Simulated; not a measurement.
**Field-gradient calculation, with input and output: W$_{18}$PS$_{35}$ (charge −1) (part 1 of 3)**

- system: W$_{18}$PS$_{35}$ (defect cell, 54 atoms in the cell, total charge −1)
- method: DFT, PBE, plane waves, PAW, no spin polarisation

The structure derives from an entry of the Crystallography Open Database. Figures and captions count atoms from 1; the log counts them from 0 in places.

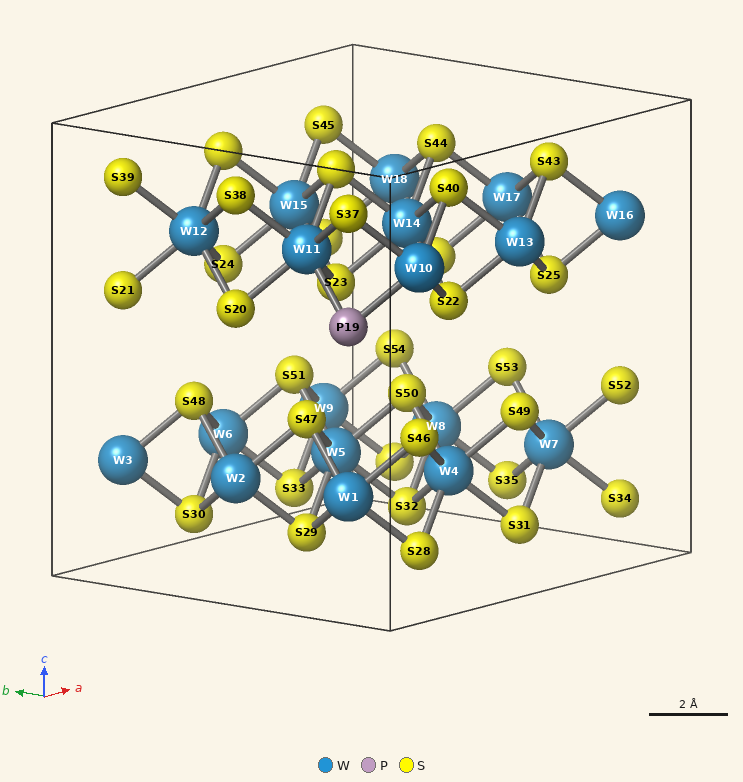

Figure 1. The structure as given in the input (ball-and-stick view of the cell of the calculation, seen at an oblique angle; atoms are numbered from 1 in the order of the input). An atom can appear more than once, as a periodic image. Near neighbours in the periodic cell (some may lie outside the picture): W has 6 S at 2.41 Å; W has 1 P at 2.41 Å and 5 S at 2.41 Å; P has 3 W at 2.41 Å; S has 3 W at 2.41 Å.

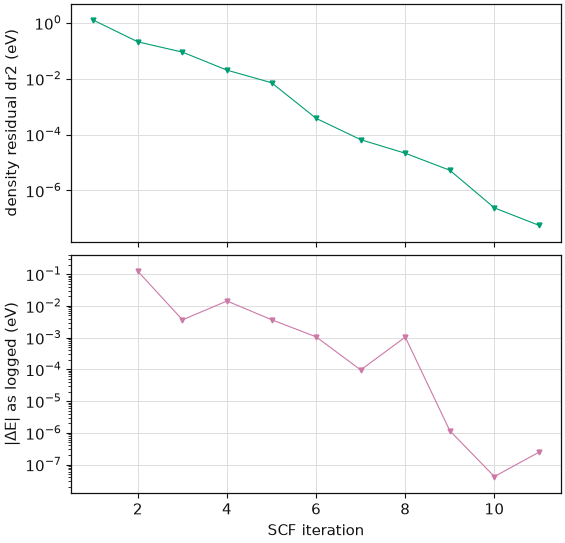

Figure 2. Convergence of the self-consistent field: density residual dr2 and size of the energy change against the SCF iteration. The residual falls at every step.

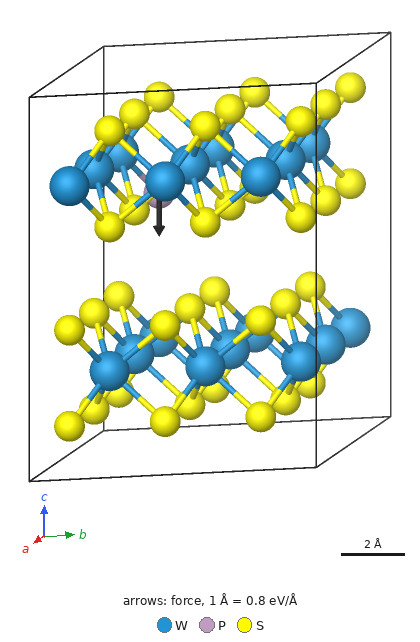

Figure 3. Forces on the atoms as black arrows (ball-and-stick view of the cell of the calculation, seen slightly off an axis); the smallest are left out. The largest act on P19 (1.14 eV/Å). Atoms are counted from 1 in the order of the input and aren't labelled in the picture. The geometry is not a stationary point of this energy.

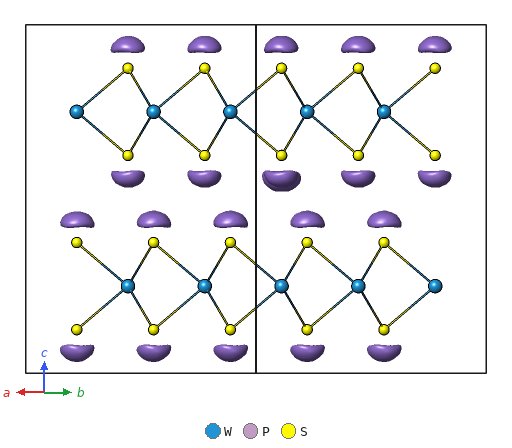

Figure 4. Isosurface of the ELF at 0.9 (purple), seen along [110]. Core shells and regions of very low density are left out. Sticks mark near contacts. The outline is the calculation cell. Values along the shortest contacts: W–S (2.41 Å): the ELF is about 0.50 at the midpoint. P–W (2.41 Å): the ELF is about 0.60 at the midpoint. In a PAW calculation such maps are meaningful between the atoms, not at the nuclei.

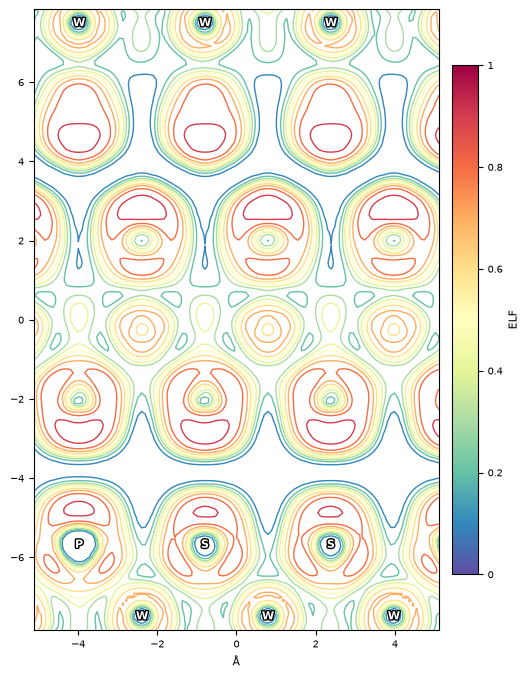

Figure 5. Electron localisation function on the (011) plane of the calculation cell. The section cuts through W, P and S sites. W–S (2.41 Å): the ELF is about 0.50 at the midpoint. P–W (2.41 Å): the ELF is about 0.60 at the midpoint. The strong features right at W lie inside the PAW spheres (semicore, d or f shells) and say nothing about bonding.

The input that produced these results follows, with the program's output.

Input:
```yaml
crystal:
  lattice:
    - [9.54, 0.0, 0.0]
    - [-4.77, 8.261882352, 0.0]
    - [0.0, 0.0, 12.5]
  atoms:
    - { symbol: W, position: [0.1111111111, 0.2222222222, 0.25] }
    - { symbol: W, position: [0.1111111111, 0.5555555556, 0.25] }
    - { symbol: W, position: [0.1111111111, 0.8888888889, 0.25] }
    - { symbol: W, position: [0.4444444444, 0.2222222222, 0.25] }
    - { symbol: W, position: [0.4444444444, 0.5555555556, 0.25] }
    - { symbol: W, position: [0.4444444444, 0.8888888889, 0.25] }
    - { symbol: W, position: [0.7777777778, 0.2222222222, 0.25] }
    - { symbol: W, position: [0.7777777778, 0.5555555556, 0.25] }
    - { symbol: W, position: [0.7777777778, 0.8888888889, 0.25] }
    - { symbol: W, position: [0.2222222222, 0.1111111111, 0.75] }
    - { symbol: W, position: [0.2222222222, 0.4444444444, 0.75] }
    - { symbol: W, position: [0.2222222222, 0.7777777778, 0.75] }
    - { symbol: W, position: [0.5555555556, 0.1111111111, 0.75] }
    - { symbol: W, position: [0.5555555556, 0.4444444444, 0.75] }
    - { symbol: W, position: [0.5555555556, 0.7777777778, 0.75] }
    - { symbol: W, position: [0.8888888889, 0.1111111111, 0.75] }
    - { symbol: W, position: [0.8888888889, 0.4444444444, 0.75] }
    - { symbol: W, position: [0.8888888889, 0.7777777778, 0.75] }
    - { symbol: P, position: [0.1111111111, 0.2222222222, 0.625] }
    - { symbol: S, position: [0.1111111111, 0.5555555556, 0.625] }
    - { symbol: S, position: [0.1111111111, 0.8888888889, 0.625] }
    - { symbol: S, position: [0.4444444444, 0.2222222222, 0.625] }
    - { symbol: S, position: [0.4444444444, 0.5555555556, 0.625] }
    - { symbol: S, position: [0.4444444444, 0.8888888889, 0.625] }
    - { symbol: S, position: [0.7777777778, 0.2222222222, 0.625] }
    - { symbol: S, position: [0.7777777778, 0.5555555556, 0.625] }
    - { symbol: S, position: [0.7777777778, 0.8888888889, 0.625] }
    - { symbol: S, position: [0.2222222222, 0.1111111111, 0.125] }
    - { symbol: S, position: [0.2222222222, 0.4444444444, 0.125] }
    - { symbol: S, position: [0.2222222222, 0.7777777778, 0.125] }
    - { symbol: S, position: [0.5555555556, 0.1111111111, 0.125] }
    - { symbol: S, position: [0.5555555556, 0.4444444444, 0.125] }
    - { symbol: S, position: [0.5555555556, 0.7777777778, 0.125] }
    - { symbol: S, position: [0.8888888889, 0.1111111111, 0.125] }
    - { symbol: S, position: [0.8888888889, 0.4444444444, 0.125] }
    - { symbol: S, position: [0.8888888889, 0.7777777778, 0.125] }
    - { symbol: S, position: [0.1111111111, 0.2222222222, 0.875] }
    - { symbol: S, position: [0.1111111111, 0.5555555556, 0.875] }
    - { symbol: S, position: [0.1111111111, 0.8888888889, 0.875] }
    - { symbol: S, position: [0.4444444444, 0.2222222222, 0.875] }
    - { symbol: S, position: [0.4444444444, 0.5555555556, 0.875] }
    - { symbol: S, position: [0.4444444444, 0.8888888889, 0.875] }
    - { symbol: S, position: [0.7777777778, 0.2222222222, 0.875] }
    - { symbol: S, position: [0.7777777778, 0.5555555556, 0.875] }
    - { symbol: S, position: [0.7777777778, 0.8888888889, 0.875] }
    - { symbol: S, position: [0.2222222222, 0.1111111111, 0.375] }
    - { symbol: S, position: [0.2222222222, 0.4444444444, 0.375] }
    - { symbol: S, position: [0.2222222222, 0.7777777778, 0.375] }
    - { symbol: S, position: [0.5555555556, 0.1111111111, 0.375] }
    - { symbol: S, position: [0.5555555556, 0.4444444444, 0.375] }
    - { symbol: S, position: [0.5555555556, 0.7777777778, 0.375] }
    - { symbol: S, position: [0.8888888889, 0.1111111111, 0.375] }
    - { symbol: S, position: [0.8888888889, 0.4444444444, 0.375] }
    - { symbol: S, position: [0.8888888889, 0.7777777778, 0.375] }
total_charge: -1
kpoints:
  mp_grid: { grid: [3, 3, 2] }
scf:
  occupations: { method: fermi_dirac, width: 0.01 }
  n_extra_bands: 8
hamiltonian:
  xc: pbe
  pseudopotentials: { kind: paw }
output:
  forces: true
  stress: true
  populations: true
  efg: { quadrupole_moments_barn: { S: -0.0694 }, contact_densities: true }
  write_density: true
  write_potential: true
  elf: true
  volumetric_format: npy
```

Launched with:
```bash
dft run input.yaml --threads 4 --pin off --max-ram 8192MiB --backend cpu --events-out ev --progress --plain --runs-dir out
```

The program's output:
```
scf.n_extra_bands = 8 over 234 filled bands (N_el = 468.0): the run solves 242 bands
W: output.efg is read without spin–orbit coupling, which moves field gradients at and beside such atoms by some per cent and up to a factor of two; PAW files take it under magnetization.noncollinear and magnetization.spin_orbit
Engine: dft, aarch64-unknown-linux-gnu
Pseudopotentials: kind: paw
Pseudopotential: W, paw, valence charge 14, recommended cutoff 420 eV (normal), W.paw
Pseudopotential: P, paw, valence charge 5, recommended cutoff 420 eV (normal), P.paw
Pseudopotential: S, paw, valence charge 6, recommended cutoff 420 eV (normal), S.paw
Functional definition: PBE
  parameter kappa = 0.804
  parameter beta = 0.06672455060314922
  exchange = pbe_x(kappa = kappa, mu = beta*pi^2/3)
  correlation = pbe_c(beta = beta)
Crystal: 54 atoms, lattice volume = 985.229 Å³
Basis set: ecut = 420 eV, 19181 PW (Γ), exchange–correlation on 128×128×180 points (8 copies of the dense FFT grid, shifted against one another)
Bands: 242, of which v1, the nominal top of the filled ones, is band 234 counted from 1 (233 counted from 0)
Symmetry: 6 space group operations
Space group: P3m1 (ITA 156), of the structure as read, at distance tolerance 1.0e-4 Å
k-points: 6 of 18 (time reversal used)
Non-local potential: W, projectors of the file, l = 0: 3, l = 1: 2, l = 2: 2, l = 3: 1
Non-local potential: P, projectors of the file, l = 0: 2, l = 1: 2, l = 2: 2
Non-local potential: S, projectors of the file, l = 0: 2, l = 1: 2, l = 2: 2
PAW form: soft (Blöchl's): semilocal exchange-correlation on the pseudo side does not see the compensation charge
PAW one-centre angular grid: W, 590 points (default); XC on 64 Gauss nodes
PAW one-centre angular grid: P, 110 points (default); XC on 64 Gauss nodes
PAW one-centre angular grid: S, 110 points (default); XC on 64 Gauss nodes
Initial density: superposition of atomic densities (neutral atoms scaled as one to the charged cell's electrons: chi_scale 0, normalization atom), corrected by the library's trained network
Initial wavefunctions: pseudopotential atomic-orbital guess
Functional: x = pbe(κ = 0.804, μ = 0.2195149727645171), c = pbe(β = 0.06672455060314922)
SCF iter   1: F=—  HF=-219286.231484 eV  |F-HF|=—  |Δ(HF+E_count)|=         —  Δρ=6.81e-3  dr2=1.25e0  ethr=1.77e-3  ⟨swp⟩=6.8  Hψ=6248  notcnv=0
preconditioner: auto → Resta (q_TF=auto, 2.410 Å⁻¹)  ε∞=8.9  [insulator: Δε(μ)=1.083 eV  Ē_g=7.580 eV  σ=0.010 eV  W_gap=1.00  n_scr=236 (ndim 8)  ℏωp=21.3 eV  f_vac=0.023  D(μ)=0.00/eV (n_scr^D=0)  ε∞_Penn≈8.9]
SCF iter   2: F=—  HF=-219286.108140 eV  |F-HF|=—  |Δ(HF+E_count)|=   1.23e-1  Δρ=3.31e-3  dr2=2.08e-1  ethr=2.66e-4  ⟨swp⟩=2.7  Hψ=2277  notcnv=0  defer=12
SCF iter   3: F=—  HF=-219286.104487 eV  |F-HF|=—  |Δ(HF+E_count)|=   3.65e-3  Δρ=1.54e-3  dr2=8.93e-2  ethr=4.45e-5  ⟨swp⟩=2.5  Hψ=1938  notcnv=0  defer=12
SCF iter   4: F=—  HF=-219286.090174 eV  |F-HF|=—  |Δ(HF+E_count)|=   1.43e-2  Δρ=6.23e-4  dr2=2.02e-2  ethr=1.91e-5  ⟨swp⟩=3.7  Hψ=2238  notcnv=0  defer=12
SCF iter   5: F=—  HF=-219286.086494 eV  |F-HF|=—  |Δ(HF+E_count)|=   3.68e-3  Δρ=4.95e-4  dr2=7.16e-3  ethr=4.31e-6  ⟨swp⟩=2.5  Hψ=2363  notcnv=0  defer=12
SCF iter   6: F=—  HF=-219286.085436 eV  |F-HF|=—  |Δ(HF+E_count)|=   1.06e-3  Δρ=1.60e-4  dr2=3.80e-4  ethr=1.53e-6  ⟨swp⟩=2.5  Hψ=2266  notcnv=0  defer=14
SCF iter   7: F=—  HF=-219286.085532 eV  |F-HF|=—  |Δ(HF+E_count)|=   9.59e-5  Δρ=5.07e-5  dr2=6.56e-5  ethr=8.13e-8  ⟨swp⟩=2.0  Hψ=2259  notcnv=0  defer=14
SCF iter   8: F=—  HF=-219286.086573 eV  |F-HF|=—  |Δ(HF+E_count)|=   1.04e-3  Δρ=2.80e-5  dr2=2.14e-5  ethr=1.40e-8  ⟨swp⟩=2.0  Hψ=2212  notcnv=0  defer=14
SCF iter   9: F=—  HF=-219286.086574 eV  |F-HF|=—  |Δ(HF+E_count)|=   1.16e-6  Δρ=1.36e-5  dr2=5.27e-6  ethr=4.58e-9  ⟨swp⟩=2.0  Hψ=2175  notcnv=0  defer=14
SCF iter  10: F=—  HF=-219286.086574 eV  |F-HF|=—  |Δ(HF+E_count)|=   4.17e-8  Δρ=4.14e-6  dr2=2.37e-7  ethr=1.13e-9  ⟨swp⟩=2.0  Hψ=2145  notcnv=0  defer=14
SCF iter  11: F=-219286.086575 eV  HF=-219286.086575 eV  |F-HF|=4.25e-9  |Δ(HF+E_count)|=   2.45e-7  Δρ=1.68e-6  dr2=5.62e-8  ethr=2.14e-11  ⟨swp⟩=14.2  Hψ=11507  notcnv=0
SCF 1 converged in 11 iterations: F = -219286.086575 eV  dr2 = 5.62e-8
  greatest PAW one-centre occupation: 1.000 electrons in one spin orbital (limit 2), on the W atom at site 0 (counted from 0), in its partial waves of l = 0
SCF converged after 11 iterations
Free energy (F): -219286.086575 eV
Harris-Foulkes:  -219286.086575 eV  (|F-HF|=4.25e-9)
Internal energy: -219286.086575 eV  (E = F + TS)
E sigma→0 (E₀):  -219286.086575 eV
Fermi energy:    11.786786 eV
--- Per-component energies (eV) ---
  E_band       = -3544.558369
  E_kinetic    = 11979.343759
  E_local      = -32767.031361  (includes V_loc(G=0)·N_el)
  E_nonlocal   = 1041.174989
  E_hartree    = 13049.123402
  E_xc         = -8295.600355
  E_vxc        = -7460.158392  (∫ρ·V_xc dr)
  E_paw        = -175707.202769  (= ΣΔE_a)
  E_vpaw       = -2436.108918  (= ΣTr[D̂ρ^β])
  E_aug_tail   = -0.001072  (compensation charges beyond the density's cutoff)
  E_ewald      = -28585.893167
  E_smearing   = -0.000000  (= −TS)
  E_closure    = -0.000000  (closes the sum)
  E_deformation_potential = -17.351341  (in the stress; not in F)
  Σ components = -219286.086575   (vs F -219286.086575, Δ=0.00e0)
--- Forces (eV/Å), atoms counted from 1 ---
  atom   1  W      0.00000000    -0.00000000     0.02197421
  atom   2  W      0.01149764    -0.00079972    -0.01851034
  atom   3  W      0.00505624     0.01035711    -0.01851034
  atom   4  W     -0.00644140    -0.00955738    -0.01851034
  atom   5  W     -0.01149764    -0.00079972    -0.01851034
  atom   6  W      0.00000000    -0.00000000    -0.00594752
  atom   7  W      0.00644140    -0.00955738    -0.01851034
  atom   8  W      0.00000000    -0.00000000    -0.02428757
  atom   9  W     -0.00505624     0.01035711    -0.01851034
  atom  10  W      0.03973152    -0.02293900     0.22110677
  atom  11  W      0.00000000     0.04587800     0.22110677
  atom  12  W     -0.01443471    -0.00833388     0.10728224
  atom  13  W      0.00000000     0.01666777     0.10728224
  atom  14  W      0.06153521     0.03552737     0.04826716
  atom  15  W      0.01443471    -0.00833388     0.10728224
  atom  16  W     -0.03973152    -0.02293900     0.22110677
  atom  17  W     -0.06153521     0.03552737     0.04826716
  atom  18  W      0.00000000    -0.07105474     0.04826716
  atom  19  P     -0.00000000     0.00000000    -1.14134804
  atom  20  S      0.04925186    -0.06008242    -0.15376503
  atom  21  S     -0.02740697     0.07269457    -0.15376503
  atom  22  S     -0.07665883    -0.01261215    -0.15376503
  atom  23  S     -0.04925186    -0.06008242    -0.15376503
  atom  24  S     -0.00000000     0.00000000    -0.08656943
  atom  25  S      0.07665883    -0.01261215    -0.15376503
  atom  26  S     -0.00000000     0.00000000    -0.08380010
  atom  27  S      0.02740697     0.07269457    -0.15376503
  atom  28  S     -0.00102620     0.00059248    -0.15743235
  atom  29  S     -0.00000000    -0.00118495    -0.15743235
  atom  30  S     -0.00282390    -0.00163038    -0.14834957
  atom  31  S     -0.00000000     0.00326076    -0.14834957
  atom  32  S      0.00020921     0.00012079    -0.14592367
  atom  33  S      0.00282390    -0.00163038    -0.14834957
  atom  34  S      0.00102620     0.00059248    -0.15743235
  atom  35  S     -0.00020921     0.00012079    -0.14592367
  atom  36  S     -0.00000000    -0.00024158    -0.14592367
  atom  37  S      0.00000000     0.00000000     0.18357138
  atom  38  S     -0.10170850     0.01696531     0.11841152
  atom  39  S     -0.03616186    -0.09656480     0.11841152
  atom  40  S      0.06554664     0.07959949     0.11841152
  atom  41  S      0.10170850     0.01696531     0.11841152
  atom  42  S      0.00000000     0.00000000     0.05979829
  atom  43  S     -0.06554664     0.07959949     0.11841152
  atom  44  S      0.00000000     0.00000000     0.08801848
  atom  45  S      0.03616186    -0.09656480     0.11841152
  atom  46  S     -0.02875236     0.01660018     0.20082589
  atom  47  S      0.00000000    -0.03320036     0.20082589
  atom  48  S      0.00168945     0.00097540     0.15539705
  atom  49  S      0.00000000    -0.00195080     0.15539705
  atom  50  S      0.00066575     0.00038437     0.15608754
  atom  51  S     -0.00168945     0.00097540     0.15539705
  atom  52  S      0.02875236     0.01660018     0.20082589
  atom  53  S     -0.00066575     0.00038437     0.15608754
  atom  54  S      0.00000000    -0.00076874     0.15608754
  max |Σ_I F_I| component: 9.83e-6 eV/Å
--- Stress (GPa, compression-positive) ---
        1.617720       0.000000       0.000000
        0.000000       1.617720       0.000000
        0.000000       0.000000       3.583037
  P = ⅓ Tr σ = 2.2728 GPa (22.728 kbar)
```

Run time: the run behind this (54 atoms in its input) needed 95 s on 4 threads of Arm Neoverse V2, with a peak memory of 5 GiB. The host was shared, so the time is rough. The program was a development build.
